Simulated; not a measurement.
## Geometry relaxation, with input and output: CBrF₂ (charge +1)

CBrF₂, charge +1, computed with RKS PBE-D4/def2-SVP.

Figures and captions count atoms from 1; the log counts them from 0 in places.

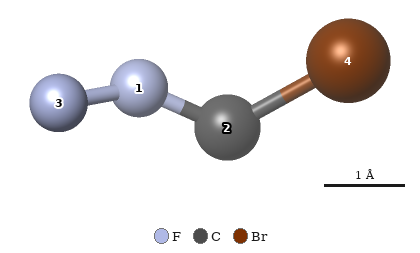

Figure 1. The starting structure (ball-and-stick view, seen at a tilt; atoms are numbered from 1 in the order of the input). Bond lengths as drawn: Br–C 1.78 Å, C–F 1.25 Å and F–F 1.20 Å.

Input file:
```yaml
crystal:
  periodic: [false, false, false]
  atoms:
    - {symbol: F, position_ang: [-1.250436, -0.390285, -0.022965]}
    - {symbol: C, position_ang: [-0.040461, -0.092243, 0.044390]}
    - {symbol: F, position_ang: [-2.215731, -0.634087, 0.646936]}
    - {symbol: Br, position_ang: [0.612000, 1.395255, -0.671392]}
basis:
  gaussian: {orbitals: def2-SVP}
total_charge: 1
hamiltonian: {xc: pbe, dispersion: d4}
relax: {f_tol: 0.03, max_steps: 250}
```

Command:
```bash
dft run in.yaml --threads 2 --pin off --events-out ev --progress --plain --max-ram 4352MiB
```

Output:
```
Functional definition: PBE
  name "PBE"
  cite "Perdew, Burke & Ernzerhof, Phys. Rev. Lett. 77, 3865 (1996) doi:10.1103/PhysRevLett.77.3865"
  parent pbe
  parameter kappa = 0.804
  parameter beta = 0.06672455060314922
  exchange = pbe_x(kappa = kappa, mu = beta*pi^2/3)
  correlation = pbe_c(beta = beta)
799 factors; their error is unknown
mean field evaluation 1: about -76444.7422 eV, gradient 9.0e1 eV
mean field evaluation 2: about -76307.5864 eV, gradient 2.6e2 eV
mean field evaluation 4: about -76439.8500 eV, gradient 1.1e2 eV
mean field evaluation 8: about -76463.3801 eV, gradient 1.1e-2 eV
mean field evaluation 16: about -76461.2408 eV, gradient 6.5e0 eV
mean field -76463.29918088 eV, -2809.9744162118 hartree, gradient 1.0e-5 eV, S^2 0.000000; 1 other end points of the search recorded, 0 dependent functions left out
the calculation of the forces begins
reference -76463.29919735 eV, -2809.9744168168 hartree; 29, 29 occupied and 45, 45 virtual orbitals, 799 factors
relax step   1: F+E_penalty+E_count = -76463.35686985 eV  Δ(F+E_penalty+E_count) = +0.000e0 eV  max|allowed force component| = 1.566e1 eV/Å  Δτ_max = 0.0000 Å  (79 SCF iters, accepted)
these checks for a lower state are left out or cut short: starts, cluster_reference, orbital_swaps, neighbouring_geometries, increment
799 factors; their error is unknown
mean field -76467.34294502 eV, -2810.1230218030 hartree, gradient 9.1e-6 eV, S^2 0.000000; 0 other end points of the search recorded, 0 dependent functions left out
the calculation of the forces begins
reference -76467.34296170 eV, -2810.1230224157 hartree; 29, 29 occupied and 45, 45 virtual orbitals, 799 factors
relax step   2: F+E_penalty+E_count = -76467.39961926 eV  Δ(F+E_penalty+E_count) = -4.043e0 eV  max|allowed force component| = 6.909e0 eV/Å  Δτ_max = 0.1955 Å  (41 SCF iters, accepted)
these checks for a lower state are left out or cut short: starts, cluster_reference, orbital_swaps, neighbouring_geometries, increment
799 factors; their error is unknown
mean field evaluation 32: about -76468.6865 eV, gradient 4.5e-4 eV
mean field -76468.68654896 eV, -2810.1723983369 hartree, gradient 2.2e-5 eV, S^2 0.000000; 0 other end points of the search recorded, 0 dependent functions left out
the calculation of the forces begins
reference -76468.68656625 eV, -2810.1723989722 hartree; 29, 29 occupied and 45, 45 virtual orbitals, 799 factors
relax step   3: F+E_penalty+E_count = -76468.74194453 eV  Δ(F+E_penalty+E_count) = -1.342e0 eV  max|allowed force component| = 3.739e0 eV/Å  Δτ_max = 0.1942 Å  (41 SCF iters, accepted)
these checks for a lower state are left out or cut short: starts, cluster_reference, orbital_swaps, neighbouring_geometries, increment
799 factors; their error is unknown
mean field -76469.23857715 eV, -2810.1926849987 hartree, gradient 1.1e-5 eV, S^2 0.000000; 0 other end points of the search recorded, 0 dependent functions left out
the calculation of the forces begins
reference -76469.23859405 eV, -2810.1926856197 hartree; 29, 29 occupied and 45, 45 virtual orbitals, 799 factors
relax step   4: F+E_penalty+E_count = -76469.29580245 eV  Δ(F+E_penalty+E_count) = -5.539e-1 eV  max|allowed force component| = 4.068e0 eV/Å  Δτ_max = 0.1999 Å  (41 SCF iters, accepted)
these checks for a lower state are left out or cut short: starts, cluster_reference, orbital_swaps, neighbouring_geometries, increment
799 factors; their error is unknown
mean field -76469.65517071 eV, -2810.2079945295 hartree, gradient 1.5e-5 eV, S^2 0.000000; 0 other end points of the search recorded, 0 dependent functions left out
the calculation of the forces begins
reference -76469.65518732 eV, -2810.2079951401 hartree; 29, 29 occupied and 45, 45 virtual orbitals, 799 factors
relax step   5: F+E_penalty+E_count = -76469.71418167 eV  Δ(F+E_penalty+E_count) = -4.184e-1 eV  max|allowed force component| = 3.608e0 eV/Å  Δτ_max = 0.1947 Å  (48 SCF iters, accepted)
these checks for a lower state are left out or cut short: starts, cluster_reference, orbital_swaps, neighbouring_geometries, increment
799 factors; their error is unknown
mean field -76470.17833577 eV, -2810.2272204908 hartree, gradient 5.8e-6 eV, S^2 0.000000; 0 other end points of the search recorded, 0 dependent functions left out
the calculation of the forces begins
reference -76470.17835224 eV, -2810.2272210962 hartree; 29, 29 occupied and 45, 45 virtual orbitals, 799 factors
relax step   6: F+E_penalty+E_count = -76470.23910900 eV  Δ(F+E_penalty+E_count) = -5.249e-1 eV  max|allowed force component| = 8.363e-1 eV/Å  Δτ_max = 0.1172 Å  (41 SCF iters, accepted)
these checks for a lower state are left out or cut short: starts, cluster_reference, orbital_swaps, neighbouring_geometries, increment
799 factors; their error is unknown
mean field evaluation 64: about -76470.2064 eV, gradient 1.2e-2 eV
mean field -76470.20635880 eV, -2810.2282503182 hartree, gradient 1.5e-5 eV, S^2 0.000000; 0 other end points of the search recorded, 0 dependent functions left out
the calculation of the forces begins
reference -76470.20637509 eV, -2810.2282509171 hartree; 29, 29 occupied and 45, 45 virtual orbitals, 799 factors
relax step   7: F+E_penalty+E_count = -76470.26782826 eV  Δ(F+E_penalty+E_count) = -2.872e-2 eV  max|allowed force component| = 5.163e-1 eV/Å  Δτ_max = 0.0598 Å  (38 SCF iters, accepted)
these checks for a lower state are left out or cut short: starts, cluster_reference, orbital_swaps, neighbouring_geometries, increment
799 factors; their error is unknown
mean field -76470.22002841 eV, -2810.2287526672 hartree, gradient 5.5e-6 eV, S^2 0.000000; 0 other end points of the search recorded, 0 dependent functions left out
the calculation of the forces begins
reference -76470.22004465 eV, -2810.2287532640 hartree; 29, 29 occupied and 45, 45 virtual orbitals, 799 factors
relax step   8: F+E_penalty+E_count = -76470.28088301 eV  Δ(F+E_penalty+E_count) = -1.305e-2 eV  max|allowed force component| = 2.250e-1 eV/Å  Δτ_max = 0.0503 Å  (35 SCF iters, accepted)
these checks for a lower state are left out or cut short: starts, cluster_reference, orbital_swaps, neighbouring_geometries, increment
799 factors; their error is unknown
mean field -76470.22400451 eV, -2810.2288987864 hartree, gradient 2.5e-5 eV, S^2 0.000000; 0 other end points of the search recorded, 0 dependent functions left out
the calculation of the forces begins
reference -76470.22402071 eV, -2810.2288993814 hartree; 29, 29 occupied and 45, 45 virtual orbitals, 799 factors
relax step   9: F+E_penalty+E_count = -76470.28439574 eV  Δ(F+E_penalty+E_count) = -3.513e-3 eV  max|allowed force component| = 8.142e-2 eV/Å  Δτ_max = 0.0378 Å  (34 SCF iters, accepted)
these checks for a lower state are left out or cut short: starts, cluster_reference, orbital_swaps, neighbouring_geometries, increment
799 factors; their error is unknown
mean field -76470.22429291 eV, -2810.2289093846 hartree, gradient 1.5e-5 eV, S^2 0.000000; 0 other end points of the search recorded, 0 dependent functions left out
the calculation of the forces begins
reference -76470.22430909 eV, -2810.2289099794 hartree; 29, 29 occupied and 45, 45 virtual orbitals, 799 factors
relax step  10: F+E_penalty+E_count = -76470.28456303 eV  Δ(F+E_penalty+E_count) = -1.673e-4 eV  max|allowed force component| = 2.903e-2 eV/Å  Δτ_max = 0.0100 Å  (33 SCF iters, accepted)
799 factors; their error is unknown
mean field evaluation 96: about -76353.3733 eV, gradient 1.4e2 eV
mean field evaluation 128: about -76452.8965 eV, gradient 4.0e1 eV
```

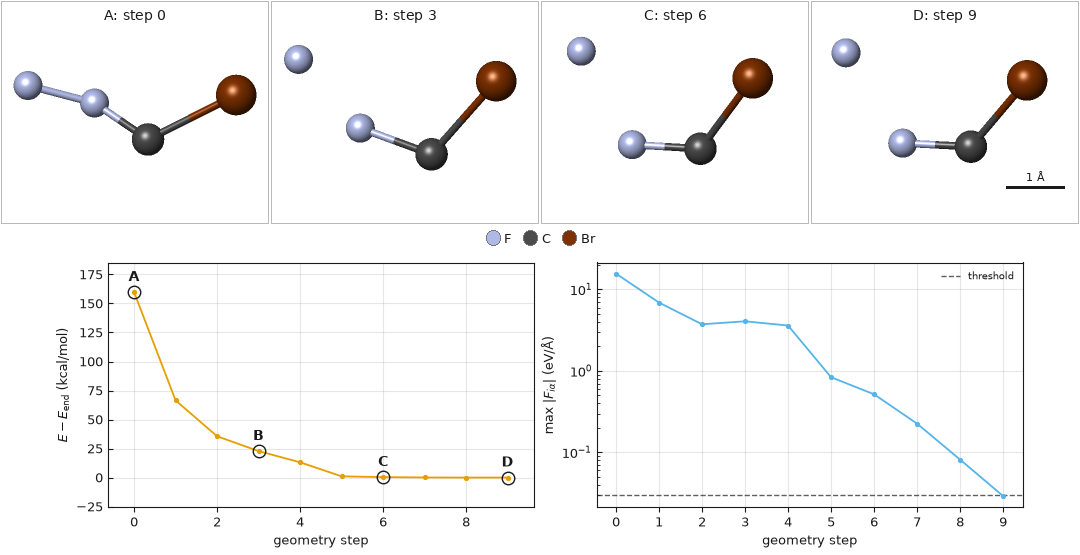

Figure 2. Frames of the relaxation (ball-and-stick view, seen at a tilt) above the curves, on which the letters mark them (the first geometry is step 0 here and step 1 in the log).

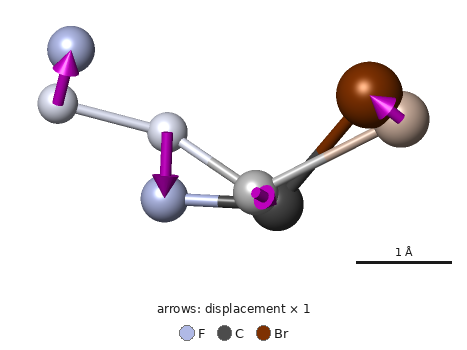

Figure 3. Start (faint) and end (solid) with the displacements as pink arrows, at true length (ball-and-stick view, seen at a tilt). The two geometries are laid on each other by the best rigid fit. The atom that moves furthest after the best rigid fit is F1 (0.70 Å). By element the largest moves are F 0.70 Å, Br 0.44 Å, C 0.37 Å. Among the contacts that change: F1–F3 1.200 → 1.902 Å, C2–Br4 1.775 → 1.740 Å, F1–C2 1.248 → 1.236 Å. Bonds break: F1–F3 (1.20 → 1.90 Å). Among the angles that change: F1–C2–Br4 122.3° → 130.3°. After 9 geometry steps the energy has fallen by 159.8 kcal/mol. Largest force component: 16 eV/Å at the start, 0.029 eV/Å at the end. (Atoms are counted from 1 in the order of the input.)

```
mean field -76470.22429291 eV, -2810.2289093846 hartree, gradient 1.5e-5 eV, S^2 0.000000; 4 other end points of the search recorded, 0 dependent functions left out
the calculation of the forces begins
reference -76470.22430909 eV, -2810.2289099794 hartree; 29, 29 occupied and 45, 45 virtual orbitals, 799 factors
Total energy: -76470.28457922 eV, -2810.2311248657 hartree
Atom 0 at    -0.827708    -0.930559     0.102192 Å, force    -0.029029     0.002791     0.013625 eV/Å
Atom 1 at     0.125228    -0.231739    -0.260610 Å, force     0.014194    -0.011577    -0.008453 eV/Å
Atom 2 at    -2.446750    -0.054694     0.579731 Å, force     0.015357    -0.008747    -0.005964 eV/Å
Atom 3 at     0.254601     1.495633    -0.424344 Å, force    -0.000521     0.017533     0.000792 eV/Å
Dipole moment:     0.604302     0.043373    -0.203525 e Å
```

Trajectory as extended XYZ (Å, eV, eV/Å), 10 frames, from step=1 to step=10:
```
4
Properties=species:S:1:pos:R:3:forces:R:3 step=1 energy=-76463.35687
F    -1.2504   -0.3903   -0.0230    3.1034   1.1733 -12.5114
C    -0.0405   -0.0922    0.0444   13.1281   0.7358   2.0332
F    -2.2157   -0.6341    0.6469  -15.6643  -3.3187  11.0395
Br    0.6120    1.3953   -0.6714   -0.5672   1.4096  -0.5613
4
Properties=species:S:1:pos:R:3:forces:R:3 step=2 energy=-76467.39962
F    -1.2016   -0.4833   -0.0745    3.7016  -1.8618  -3.5229
C     0.1381   -0.1705    0.0296    3.2384   1.8987  -1.1399
F    -2.3673   -0.5391    0.6986   -6.9091   0.3932   3.9821
Br    0.5362    1.4715   -0.6568   -0.0309  -0.4301   0.6808
4
Properties=species:S:1:pos:R:3:forces:R:3 step=3 energy=-76468.74195
F    -1.1372   -0.6664   -0.0800    3.7394  -0.6716   0.3602
C     0.2524   -0.1978   -0.0337   -1.8882   1.7732  -1.9195
F    -2.5004   -0.4069    0.7321   -1.8468   0.6836   0.4867
Br    0.4906    1.5497   -0.6214   -0.0044  -1.7852   1.0726
4
Properties=species:S:1:pos:R:3:forces:R:3 step=4 energy=-76469.29580
F    -1.0512   -0.8303   -0.0181    4.0681   0.7604   0.2668
C     0.2612   -0.2314   -0.1251   -3.1803   0.7627  -1.0550
F    -2.4609   -0.2207    0.6711   -0.9480   0.4246   0.0244
Br    0.3563    1.5611   -0.5309    0.0602  -1.9476   0.7639
4
Properties=species:S:1:pos:R:3:forces:R:3 step=5 energy=-76469.71418
F    -0.9437   -0.9191    0.1178    3.6078   1.8482  -1.0940
C     0.2390   -0.2598   -0.2751   -3.5351  -0.0697   0.9195
F    -2.4502   -0.0903    0.5879   -0.1631   0.0070   0.0131
Br    0.2603    1.5479   -0.4337    0.0904  -1.7855   0.1614
4
Properties=species:S:1:pos:R:3:forces:R:3 step=6 energy=-76470.23911
F    -0.8270   -0.9212    0.1073    0.4708  -0.1764  -0.1624
C     0.1732   -0.2743   -0.2744   -0.8179   0.8363   0.2343
F    -2.4375   -0.0202    0.5674    0.0853  -0.0073  -0.0216
Br    0.1967    1.4945   -0.4033    0.2618  -0.6527  -0.0503
4
Properties=species:S:1:pos:R:3:forces:R:3 step=7 energy=-76470.26783
F    -0.8121   -0.9611    0.1023    0.0521  -0.0606  -0.0100
C     0.1423   -0.2631   -0.2605   -0.1342   0.5163   0.0034
F    -2.3919    0.0149    0.5512   -0.0753  -0.0671   0.0286
Br    0.1670    1.4880   -0.3961    0.1574  -0.3886  -0.0221
4
Properties=species:S:1:pos:R:3:forces:R:3 step=8 energy=-76470.28088
F    -0.8182   -0.9441    0.1024   -0.0262  -0.0595   0.0134
C     0.1360   -0.2475   -0.2617   -0.0653   0.2250   0.0050
F    -2.4243   -0.0203    0.5666    0.0141  -0.0424  -0.0018
Br    0.2119    1.4906   -0.4103    0.0774  -0.1231  -0.0165
4
Properties=species:S:1:pos:R:3:forces:R:3 step=9 energy=-76470.28440
F    -0.8295   -0.9321    0.1036    0.0814   0.0365  -0.0282
C     0.1256   -0.2338   -0.2610   -0.0578  -0.0344   0.0201
F    -2.4384   -0.0506    0.5762   -0.0323   0.0047   0.0099
Br    0.2477    1.4951   -0.4218    0.0086  -0.0068  -0.0018
4
Properties=species:S:1:pos:R:3:forces:R:3 step=10 energy=-76470.28456
F    -0.8277   -0.9306    0.1022   -0.0290   0.0028   0.0136
C     0.1252   -0.2317   -0.2606    0.0142  -0.0116  -0.0085
F    -2.4468   -0.0547    0.5797    0.0154  -0.0087  -0.0060
Br    0.2546    1.4956   -0.4243   -0.0005   0.0175   0.0008
```

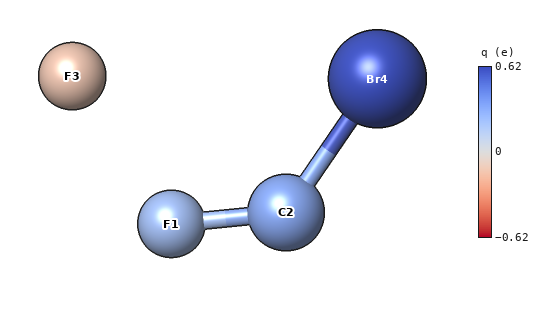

Figure 4. Mulliken charges, as the colour of each atom (ball-and-stick view, seen on its broad side; atoms are numbered from 1 in the order of the input). By element: F −0.14 to +0.23, C +0.32 and Br +0.59 e.

Key numbers:

| quantity | value |
| --- | --- |
| outcome | converged |
| total energy | −76470.2846 eV |
| mean-field energy | −76470.2243 eV |
| dispersion energy | −0.0603 eV |
| SCF solution under orbital rotations | stable |
| largest force (length of the vector) at the end | 0.032 eV/Å |
| hardware | 2 threads of Intel Xeon @ 2.50GHz, 11 GiB of memory available, shared host |
| wall time | 20 s (CPU time 34 s) |
| peak memory | 0.14 GiB |
